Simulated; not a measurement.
# AgBr (Fm-3m): thermal expansion from first principles, part 2 of 4

How much does AgBr expand with temperature?

Measurements to reproduce:
- volume expansion coefficient 102.3 1e-6/K near room temperature (given in “Descriptors for thermal expansion in solids”, 2017, arXiv:1701.03966)

DFT LDA, scalar-relativistic, plane waves, PAW.

So far. Step 2 (Probe on a coarse mesh): The start is under -4.2 GPa at this level and looks like an insulator or semiconductor on this mesh. Step 4 (Tight relaxation): The residual pressure is 1.7e-4 GPa, small enough for phonons. The relaxed cell has a = 5.584 Å (conventional setting).

The database entry behind the starting cell differs from later determinations by our own check (about 0.6 % short of the room-temperature cell), so it need not match the best structure at ambient conditions.

## 5. The quasi-harmonic study, cutoff 487.2 eV, k-mesh 12×12×12

The study relaxes the crystal at several strains, solves the phonons on some of them and minimises the free energy at each temperature (static energy, vibrations, the electrons in a metal, and PV under a set pressure); the q-mesh sets how far the force constants reach.

Input file input.yaml:

```yaml
crystal:
  lattice:
    - [0.0, 2.7918932098, 2.7918932098]
    - [2.7918932098, 0.0, 2.7918932098]
    - [2.7918932098, 2.7918932098, 0.0]
  atoms:
    - { symbol: Ag, position: [0.0, 0.0, 0.0] }
    - { symbol: Br, position: [0.5, 0.5, 0.5] }
kpoints:
  mp_grid: { grid: [12, 12, 12] }
hamiltonian:
  xc: lda
scf:
  occupations: { method: fixed }
output:
  eigenvalues: true
phonons:
  method: dfpt
  qmesh: [2, 2, 2]
  temperatures: { t_max: 500.0, t_step: 25 }
  thermal_expansion: {}
```

Launch:

```
> dft run input.yaml --threads 8 --pin off --max-ram 16384MiB --backend cpu --events-out ev --progress --plain --runs-dir out
```

Numbers of over 12 decimals in the logs are rounded to 6 here.

Log:

```text
[...]
Crystal: 2 atoms, lattice volume = 43.524 Å³
Basis set: ecut = 487.2 eV, 1067 PW (Γ), exchange–correlation on 60×60×60 points (8 copies of the dense FFT grid, shifted against one another)
Bands: 17, of which v1, the nominal top of the filled ones, is band 13 counted from 1 (12 counted from 0)
Symmetry: 48 space group operations
[...]
k-points: 72 of 1728
[...]
SCF iter   1: F=—  HF=-10152.481953 eV  |F-HF|=—  |Δ(HF+E_count)|=         —  Δρ=9.81e-3  dr2=3.36e-2  ethr=1.77e-3  ⟨swp⟩=5.0  Hψ=5120  notcnv=0  defer=139
[...]
SCF iter   8: F=-10152.473551 eV  HF=-10152.473551 eV  |F-HF|=3.64e-12  |Δ(HF+E_count)|=  2.18e-11  Δρ=4.65e-8  dr2=5.69e-13  ethr=1.00e-12  ⟨swp⟩=8.1  Hψ=6849  notcnv=0
SCF 1 converged in 8 iterations: F = -10152.473551 eV  dr2 = 5.69e-13
[...]
relax step   1: F+E_penalty+E_count = -10152.47355120 eV  Δ(F+E_penalty+E_count) = +0.000e0 eV  max|allowed force component| = 2.130e-29 eV/Å  Δτ_max = 0.0000 Å  (8 SCF iters, accepted)
SCF converged after 8 iterations
Free energy (F): -10152.473551 eV
[...]
Internal energy: -10152.473551 eV  (E = F + TS)
E sigma→0 (E₀):  -10152.473551 eV
Fermi energy:    9.344432 eV
[...]
--- Stress (GPa, compression-positive) ---
        0.001203      -0.000000      -0.000000
       -0.000000       0.001203      -0.000000
       -0.000000      -0.000000       0.001203
  P = ⅓ Tr σ = 0.0012 GPa (0.012 kbar)
--- Band table (eV; the first three rows and the last of 72) ---
  k-point 0: bands = [... 9 lower, 6.0978, 7.1017, 7.1017, 7.1017, 9.7272, 19.1840, 19.1840, 19.1840]
  k-point 1: bands = [... 9 lower, 6.1203, 6.8345, 7.3827, 7.3827, 10.2161, 18.2828, 19.0619, 19.0619]
  k-point 2: bands = [... 9 lower, 6.1881, 6.6435, 7.9016, 7.9016, 11.1803, 17.1626, 18.3700, 18.3700]
  k-point 71: bands = [... 9 lower, 6.6520, 6.7048, 6.7048, 7.4818, 13.0766, 16.2901, 16.8688, 16.8688]
── thermal expansion: 3 new cells, 3 in all ──
thermal expansion: relaxation of cell 2
thermal expansion: relaxation of cell 3
── thermal expansion: 2 new cells, 5 in all ──
thermal expansion: relaxation of cell 4
thermal expansion: lower-state search of cell 4
thermal expansion: electrons of cell 4
thermal expansion: phonons of cell 4
thermal expansion: relaxation of cell 5
thermal expansion: electrons of cell 1
thermal expansion: electrons of cell 2
thermal expansion: electrons of cell 3
thermal expansion: electrons of cell 5
thermal expansion: phonons of cell 5
── thermal expansion: 5 new cells, 10 in all ──
thermal expansion: relaxation of cell 6
thermal expansion: relaxation of cell 7
thermal expansion: relaxation of cell 8
thermal expansion: relaxation of cell 9
thermal expansion: relaxation of cell 10
thermal expansion: electrons of cell 6
thermal expansion: electrons of cell 7
thermal expansion: electrons of cell 8
thermal expansion: electrons of cell 9
thermal expansion: electrons of cell 10
thermal expansion: phonons of cell 6
thermal expansion: phonons of cell 7
── thermal expansion: 1 new cells, 11 in all ──
thermal expansion: relaxation of cell 11
thermal expansion: electrons of cell 11
thermal expansion: phonons of cell 11
WARN: thermal expansion: narrow_supercell: the supercell is narrow for a crystal that has a band gap and may be polar, so the expansion can be far off: type phonons.supercell or phonons.qmesh [3, 3, 3] or more in a new run
WARN: thermal expansion: vibrations_at_or_below_zero in the phonons of 1 cell: 11
--- Relaxed structure (1 steps of the walk, 1 accepted, 0 SCFs on fresh bases) ---
  F+E_penalty+E_count = -10152.47355120 eV   max|allowed force component| = 2.130e-29 eV/Å
  atoms:
    - { symbol: Ag, position: [0.0, 0.0, 0.0] }
    - { symbol: Br, position: [0.500000, 0.500000, 0.500000] }
--- Thermal expansion: 11 cells in 4 rounds, 0 GPa ---
  no lower state was reached at cell 4
  without vibrations: a 3.94836, b 3.94836, c 3.94836 Å, V 43.5247 Å³, B 63.30 GPa
  at 0 K: a 3.95468, b 3.95468, c 3.95468 Å, V 43.7340 Å³, B 61.89 GPa
  zero-point expansion: a +0.160, b +0.160, c +0.160, V +0.481 %
      T/K        a/Å        b/Å        c/Å       V/Å³ | expansion of a, b, c, V (1e-6/K)   | that of V in the mean from 25 °C | C_P, C_V (J/mol K of the cell) | B_T, B_S (GPa)
     0.00    3.95468    3.95468    3.95468    43.7340 |    0.00    0.00    0.00    0.00 |   73.13 |     0.000     0.000 |    61.89    61.89
    50.00    3.95585    3.95585    3.95585    43.7727 |   14.67   14.67   14.67   44.02 |   84.38 |    32.494    32.338 |    61.10    61.39
   100.00    3.95969    3.95969    3.95969    43.9004 |   22.68   22.68   22.68   68.05 |   91.25 |    44.769    44.049 |    58.79    59.75
   150.00    3.96458    3.96458    3.96458    44.0632 |   26.45   26.45   26.45   79.35 |   97.48 |    48.569    47.172 |    55.71    57.36
   200.00    3.97017    3.97017    3.97017    44.2499 |   30.02   30.02   30.02   90.06 |  104.59 |    50.601    48.360 |    51.84    54.24
   250.00    3.97657    3.97657    3.97657    44.4643 |   34.73   34.73   34.73  104.19 |  113.58 |    52.342    48.925 |    47.01    50.29
   298.15    3.98385    3.98385    3.98385    44.7088 |   41.80   41.80   41.80  125.39 |       - |    54.424    49.228 |    41.17    45.51
   325.00    3.98863    3.98863    3.98863    44.8700 |   47.90   47.90   47.90  143.71 |  134.23 |    56.094    49.343 |    37.22    42.31
   375.00    4.00006    4.00006    4.00006    45.2570 |   70.34   70.34   70.34  211.03 |  159.55 |    62.127    49.500 |    27.74    34.82
   425.00    4.02239    4.02239    4.02239    46.0190 |  222.52  222.52  222.52  667.57 |  231.01 |   105.441    49.619 |    10.64    22.60
   475.00  the crystal comes to no rest above 425 K within reach of its cells
   500.00  the crystal comes to no rest above 425 K within reach of its cells
  the static fit leaves 0.000 meV an atom of the energies and, of the stresses, 0.000 GPa of each cell's largest along a strain (root mean squares over the cells), whose Pulay part it has at -0.021 GPa
  vibrations' free energy: its fit passes through its cells
  the electrons' free energy at temperature is in it; its fit leaves 0.0000 meV an atom at the most
  free energies summed between the sampled wave vectors
  estimated error of the fitted expansion in any direction: up to 2573529.197e-6/K, at 425 K, with few degrees of freedom (an estimate, not a bound: it was exceeded on models of known expansion)
  by sums over the sampled wave vectors an expansion of the volume parts by up to 21.53e-6/K
  by a static energy of one degree less an expansion of the volume parts by up to 10.07e-6/K
  vibrations at or below zero in cell 11 at the wave vectors that are sampled (1.000 modes a cell, the lowest at -19.5 cm⁻¹): the cell is left out of the free energy
  vibrations at or below zero in cell 11 between the wave vectors that are sampled (0.055 modes a cell, the lowest at -19.5 cm⁻¹): the cell is left out of the free energy
  band gaps on the cells' k-points are 0.375 to 0.394 eV
  narrow_supercell: the supercell is narrow for a crystal that has a band gap and may be polar, so the expansion can be far off: type phonons.supercell or phonons.qmesh [3, 3, 3] or more in a new run
  vibrations_at_or_below_zero in the phonons of 1 cell: 11
```

Elapsed: 2 min, on 8 threads of Intel Xeon 6975P-C (Granite Rapids), shared host; peak memory 1.3 GiB.

Numbers from this step:

```
pressure                                         : 0.001203 GPa
gap on the k-mesh                                : 0.3828 eV
volume expansion coefficient at 298 K            : 125.4 1e-6/K
C_P at 298 K                                     : 27.21 J/mol-atom/K
entropy at 298 K                                 : 53.36 J/mol-atom/K
isothermal bulk modulus at 298 K                 : 41.17 GPa
Grüneisen parameter at 298 K                     : 2.823
volume at 298 K                                  : 22.35 Å³/atom
principal linear expansion coefficients at 298 K : 41.8, 41.8, 41.8 1e-6/K
```

Strained cells of the study; zero-point energy where phonons were solved; the pressures are stresses at a fixed cutoff and can carry an offset from the finite basis. Expansion cells, by row:

```csv
cell,|a| (Å),|b| (Å),|c| (Å),V (Å³/atom),E - E_lowest (meV/atom),"pressure, compression positive (GPa)",gap (eV),zero-point energy (meV/atom)
1,3.948,3.948,3.948,21.76,0,-0.019,0.3828,-
2,3.98,3.98,3.98,22.29,2.389,-1.44,0.3774,-
3,3.917,3.917,3.917,21.25,2.526,1.592,0.3914,-
4,3.949,3.949,3.949,21.77,0.001,-0.04,0.3827,15.15
5,3.969,3.969,3.969,22.1,0.987,-0.949,0.379,14.53
6,3.997,3.997,3.997,22.58,5.662,-2.146,0.3759,13.62
7,4.022,4.022,4.022,23,12.42,-3.049,0.3752,12.83
8,3.91,3.91,3.91,21.13,3.895,2.005,0.394,-
9,3.929,3.929,3.929,21.45,0.939,0.943,0.3877,-
10,4.054,4.054,4.054,23.56,24.8,-4.09,0.3769,-
11,4.041,4.041,4.041,23.33,19.25,-3.681,0.3758,12.18
```

Quasi-harmonic; a, b, c are the run's own cell vectors. Expansion, by row:

| T (K) | a (Å) | b (Å) | c (Å) | alpha (deg) | beta (deg) | gamma (deg) | cell volume (Å³/cell) | alpha_a (1e-6/K) | alpha_b (1e-6/K) | alpha_c (1e-6/K) | alpha_V (1e-6/K) | C_P (J/mol-atom/K) | C_V (J/mol-atom/K) | S (J/mol-atom/K) | B_T (GPa) | B_S (GPa) | Grueneisen | extrapolation | fit error (1e-6/K) |
| --- | --- | --- | --- | --- | --- | --- | --- | --- | --- | --- | --- | --- | --- | --- | --- | --- | --- | --- | --- |
| 0 | 3.955 | 3.955 | 3.955 | 60 | 60 | 60 | 43.73 | 0 | 0 | 0 | 0 | 0 | 0 | 0 | 61.89 | 61.89 | - | 0 | 0 |
| 25 | 3.955 | 3.955 | 3.955 | 60 | 60 | 60 | 43.74 | 5.32 | 5.32 | 5.32 | 15.95 | 7.932 | 7.927 | 4.344 | 61.81 | 61.85 | 1.638 | 0 | 3.95 |
| 50 | 3.956 | 3.956 | 3.956 | 60 | 60 | 60 | 43.77 | 14.67 | 14.67 | 14.67 | 44.02 | 16.25 | 16.17 | 12.67 | 61.1 | 61.39 | 2.192 | 0 | 2.97 |
| 75 | 3.958 | 3.958 | 3.958 | 60 | 60 | 60 | 43.83 | 19.79 | 19.79 | 19.79 | 59.36 | 20.35 | 20.14 | 20.14 | 60.05 | 60.67 | 2.335 | 0 | 11.24 |
| 100 | 3.96 | 3.96 | 3.96 | 60 | 60 | 60 | 43.9 | 22.68 | 22.68 | 22.68 | 68.05 | 22.38 | 22.02 | 26.3 | 58.79 | 59.75 | 2.401 | 0 | 18.53 |
| 125 | 3.962 | 3.962 | 3.962 | 60 | 60 | 60 | 43.98 | 24.71 | 24.71 | 24.71 | 74.14 | 23.54 | 23.01 | 31.43 | 57.34 | 58.64 | 2.446 | 0 | 23.98 |
| 150 | 3.965 | 3.965 | 3.965 | 60 | 60 | 60 | 44.06 | 26.45 | 26.45 | 26.45 | 79.35 | 24.28 | 23.59 | 35.8 | 55.71 | 57.36 | 2.487 | 0 | 26.98 |
| 175 | 3.967 | 3.967 | 3.967 | 60 | 60 | 60 | 44.15 | 28.16 | 28.16 | 28.16 | 84.49 | 24.84 | 23.94 | 39.58 | 53.88 | 55.9 | 2.528 | 0 | 26.74 |
| 200 | 3.97 | 3.97 | 3.97 | 60 | 60 | 60 | 44.25 | 30.02 | 30.02 | 30.02 | 90.06 | 25.3 | 24.18 | 42.93 | 51.84 | 54.24 | 2.573 | 0 | 22.08 |
| 225 | 3.973 | 3.973 | 3.973 | 60 | 60 | 60 | 44.35 | 32.16 | 32.16 | 32.16 | 96.47 | 25.73 | 24.34 | 45.93 | 49.56 | 52.38 | 2.623 | 0 | 11.09 |
| 250 | 3.977 | 3.977 | 3.977 | 60 | 60 | 60 | 44.46 | 34.73 | 34.73 | 34.73 | 104.2 | 26.17 | 24.46 | 48.67 | 47.01 | 50.29 | 2.681 | 0 | 10.12 |
| 275 | 3.98 | 3.98 | 3.98 | 60 | 60 | 60 | 44.59 | 37.95 | 37.95 | 37.95 | 113.9 | 26.66 | 24.55 | 51.19 | 44.15 | 47.95 | 2.749 | 0 | 46.61 |
| 298.1 | 3.984 | 3.984 | 3.984 | 60 | 60 | 60 | 44.71 | 41.8 | 41.8 | 41.8 | 125.4 | 27.21 | 24.61 | 53.36 | 41.17 | 45.51 | 2.823 | 0 | 103.7 |
| 300 | 3.984 | 3.984 | 3.984 | 60 | 60 | 60 | 44.72 | 42.15 | 42.15 | 42.15 | 126.5 | 27.26 | 24.62 | 53.53 | 40.91 | 45.31 | 2.83 | 0 | 109.6 |
| 325 | 3.989 | 3.989 | 3.989 | 60 | 60 | 60 | 44.87 | 47.9 | 47.9 | 47.9 | 143.7 | 28.05 | 24.67 | 55.74 | 37.22 | 42.31 | 2.929 | 0 | 221 |
| 350 | 3.994 | 3.994 | 3.994 | 60 | 60 | 60 | 45.04 | 56.37 | 56.37 | 56.37 | 169.1 | 29.18 | 24.71 | 57.86 | 32.92 | 38.87 | 3.055 | 0 | 427.8 |
| 375 | 4 | 4 | 4 | 60 | 60 | 60 | 45.26 | 70.34 | 70.34 | 70.34 | 211 | 31.06 | 24.75 | 59.93 | 27.74 | 34.82 | 3.224 | 0 | 829.6 |
| 400 | 4.008 | 4.008 | 4.008 | 60 | 60 | 60 | 45.54 | 99.15 | 99.15 | 99.15 | 297.4 | 35.02 | 24.78 | 62.04 | 21.1 | 29.82 | 3.473 | 0 | 1186 |
| 425 | 4.022 | 4.022 | 4.022 | 60 | 60 | 60 | 46.02 | 222.5 | 222.5 | 222.5 | 667.6 | 52.72 | 24.81 | 64.51 | 10.64 | 22.6 | 3.965 | 0.01 | 2573530 |

Expansion coefficient against temperature; values in 1e-6/K:

| temperature (K) | volume | principal 1 |
| --- | --- | --- |
| 0 | 0 | 0 |
| 25 | 15.9 | 5.32 |
| 50 | 44.0 | 14.7 |
| 75 | 59.4 | 19.8 |
| 100 | 68.0 | 22.7 |
| 125 | 74.1 | 24.7 |
| 150 | 79.3 | 26.4 |
| 175 | 84.5 | 28.2 |
| 200 | 90.1 | 30.0 |
| 225 | 96.5 | 32.2 |
| 250 | 104 | 34.7 |
| 275 | 114 | 38.0 |
| 298 | 125 | 41.8 |
| 300 | 126 | 42.1 |
| 325 | 144 | 47.9 |
| 350 | 169 | 56.4 |
| 375 | 211 | 70.3 |
| 400 | 297 | 99.2 |
| 425 | 668 | 223 |

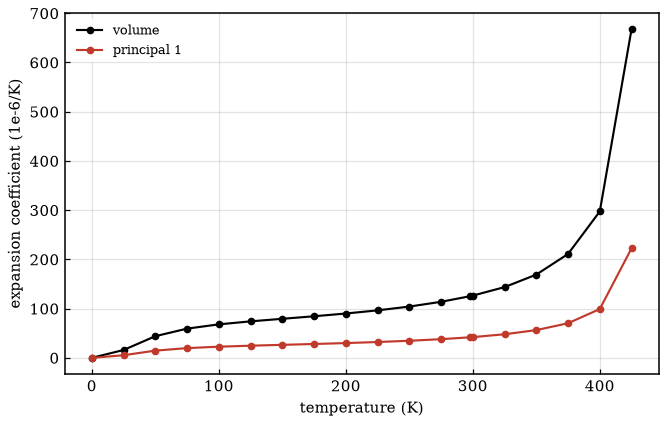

Expansion coefficient, plotted against temperature.

At 298 K the volume expansion is 125 × 10⁻⁶/K and B_T is 41.2 GPa. The log warns that this q-mesh is too narrow, so the figure can be far off. The program raised the cutoff to 487.2 eV by itself: with no cutoff typed, the study takes about 1.16 times the default for its relaxations and scales it with the volume for the phonons.

(Part 2 of 4 ends here.)

[Logs are printed without paths, hosts, clocks, repeated set-up lines and the standing remarks that a program may print on its own settings, such as how far it seeks lower states.]

[Hosts, paths, dates, database ids (printed as entryN), source tags and the programs' standing remarks are cut or masked in the printed files.]

[A step with changed settings may run another functional than the one named; its input shows which.]
